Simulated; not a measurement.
# SrZrO₃: conductivity and thermopower by direction

SrZrO₃ in the tetragonal space group P4/mbm, a = 5.740 Å and c = 4.169 Å. The plot compares the c axis with directions perpendicular to it, at 300 K. The bands were computed in Quantum ESPRESSO with PBEsol on 8 × 8 × 10 k-points. The Boltzmann equation is solved for rigid bands with a constant relaxation time τ.

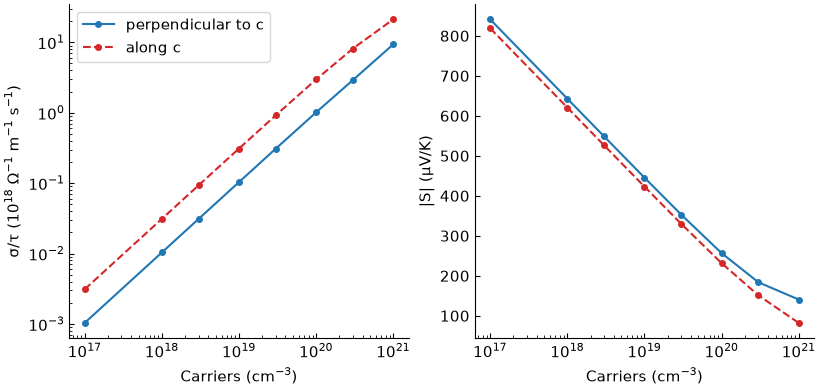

At 10²⁰ holes per cm³ σ/τ is 2.9 times as large along c as perpendicular to it, while |S| differs by 25 µV/K (257 perpendicular to c, 232 along it). That is typical of a band with unequal masses: the masses set the conductivity in each direction, while the Seebeck coefficient depends mainly on where the Fermi level lies. The ratio is that of σ/τ; a relaxation time that depends on direction would change it. The bands have no spin–orbit coupling, which in a crystal with Zr shifts and splits the band edges somewhat. The structure is taken as given: this run doesn't tell whether it is the form that the compound takes at room conditions.

Measured cost of this study's runs, whether or not they are used above (Quantum ESPRESSO's pw.x, PBEsol, SrZrO3, 10 atoms, cutoff 45 Ry), all on 4 MPI ranks of Arm Neoverse V1, shared host:

| run | k-mesh | dense mesh | runs | wall time |
| --- | --- | --- | --- | --- |
| SCF | 4×4×4 | – | 1 | 35 s |
| cell relaxation | 4×4×6 | – | 1 | 6.9 min |
| SCF | 4×4×6 | – | 1 | 60 s |
| states at fixed density | 8×8×10 | 8×8×10 | 1 | 93 s |
| bands at fixed density | – | – | 2 | 74 s to 2.4 min each |

Each time is that of one step. Some steps read the files of earlier runs, which need not all be listed here.

[This study's Quantum ESPRESSO runs used version 7.5.]
